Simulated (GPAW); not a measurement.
Consider NaYS2 (R-3m).

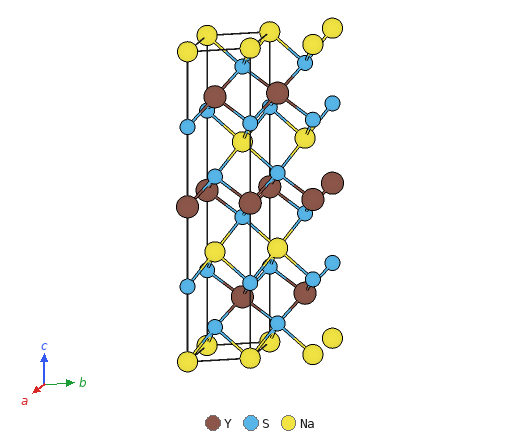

The structure (yttrium brown, sulfur blue, sodium yellow). Bonds to atoms that aren't drawn are left out. 1×2×1 conventional cells are drawn. Some periodic images of atoms are drawn too.

```xyz
4
Lattice="1.9802 1.1433 6.6223 -1.9802 1.1433 6.6223 0.0000 -2.2865 6.6223" Properties=species:S:1:pos:R:3 pbc="T T T"
Y     0.0000    0.0000    9.9335
S     0.0000    0.0000   15.0473
S     0.0000    0.0000    4.8197
Na    0.0000    0.0000    0.0000
```

Absorber: atom 4, with 6 S at 2.91 Å (octahedral, site symmetry -3m). Method: GPAW, LDA, full core hole (charged cell), 12-atom cell with 6.9 Å between holes, 3×3×3 k points, dipole transitions, Gaussian full width 0.9 eV up to 4 eV, rising linearly to 3.5 eV at 25 eV.

Question: Where do the maxima of the Na K edge fall?

Main maxima up to 24 eV above the zero (height): 3.3 eV (2.61) and 16.1 eV (0.86). A K edge sees empty p states on the absorber. The total-energy difference plus the lowest empty eigenvalue puts the zero at 1076.45 eV. One term is added: -11.92 eV, since the hole is spin-paired here and a spin-polarised one costs that much less in the free atom (computed apart). The photon energy is then 1064.53 eV. The tabulated edge of the element is 1070.8 eV. The functional and the charged cell's background leave an error in such absolute values: in the free atom LDA prices this hole 5.9 eV below PBE (computed apart), and PBE is itself good to a few eV.

The Na K spectrum (energy from the lowest empty level; intensity scaled to a mean of 1 over the first 20 eV; polarised curves are means over the symmetry-equivalent atoms):

```
E (eV)  isotropic  ε ⊥ c  ε ∥ c
  -2.0       0.00   0.00   0.00
  -0.5       0.00   0.00   0.00
   1.0       0.11   0.14   0.05
   2.5       1.37   1.19   1.72
   4.0       1.91   2.10   1.53
   5.5       1.44   1.28   1.75
   7.0       1.37   1.27   1.57
   8.5       0.97   0.96   0.99
  10.0       0.93   1.08   0.63
  11.5       0.93   0.94   0.92
  13.0       0.81   0.82   0.80
  14.5       0.75   0.79   0.66
  16.0       0.85   0.77   1.02
  17.5       0.77   0.64   1.03
  19.0       0.73   0.71   0.77
  20.5       0.67   0.73   0.57
  22.0       0.56   0.61   0.46
  23.5       0.56   0.57   0.54
  25.0       0.57   0.58   0.57
  26.5       0.53   0.56   0.47
  28.0       0.51   0.55   0.41
  29.5       0.52   0.55   0.46
  31.0       0.52   0.52   0.51
```

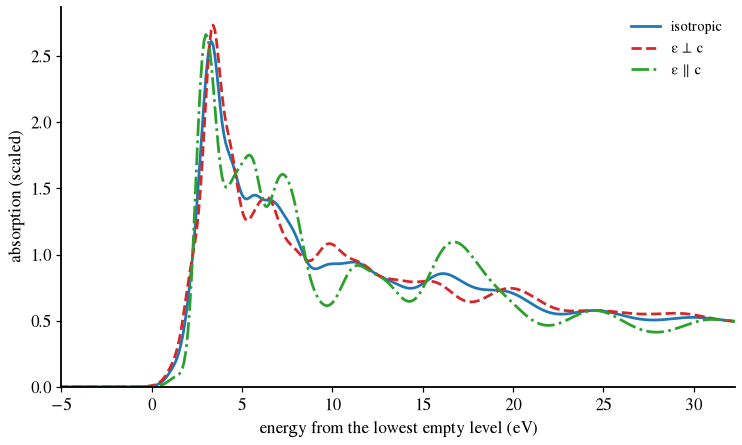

The Na K edge.

The mesh is coarse (0.37 Å⁻¹ between points), so small maxima may be mesh ripples. Lifetime broadening is put in by hand, and intensities beyond about 20 eV depend on it and on the partial waves; weight that the partial waves miss at high energy is lost. The structure is a published determination, not relaxed.

Run times and hardware (GPAW, LDA, NaYS2, cutoff 500 eV), all on 2 MPI ranks of Arm Neoverse V2, shared host:

| run | atoms | k-mesh | spectrum's k-mesh | empty bands | core hole | wall time |
| --- | --- | --- | --- | --- | --- | --- |
| SCF | 4 | 7×7×7 | – | – | – | 1.8 min |
| core-level spectrum | 12 | 2×2×2 | 3×3×3 | 178 | FCH | 5.8 min |

[Banner, clock and machine lines of the logs are left out without a mark of their own.]

[Logs are printed without paths, hosts, clocks, repeated set-up lines and the standing remarks that a program may print on its own settings, such as how far it seeks lower states.]

[Hosts, paths, dates, database ids (printed as entryN), source tags and the programs' standing remarks are cut or masked in the printed files.]

[Lists of maxima count a maximum above −3 eV only where it reaches 4 % of the highest in the window and stands out from its surroundings by 2 % of it (1.5 % where it reaches 55 %); shoulders and weaker maxima are passed over, and of the rest the first, up to two pre-edge ones and the few strongest are named.]
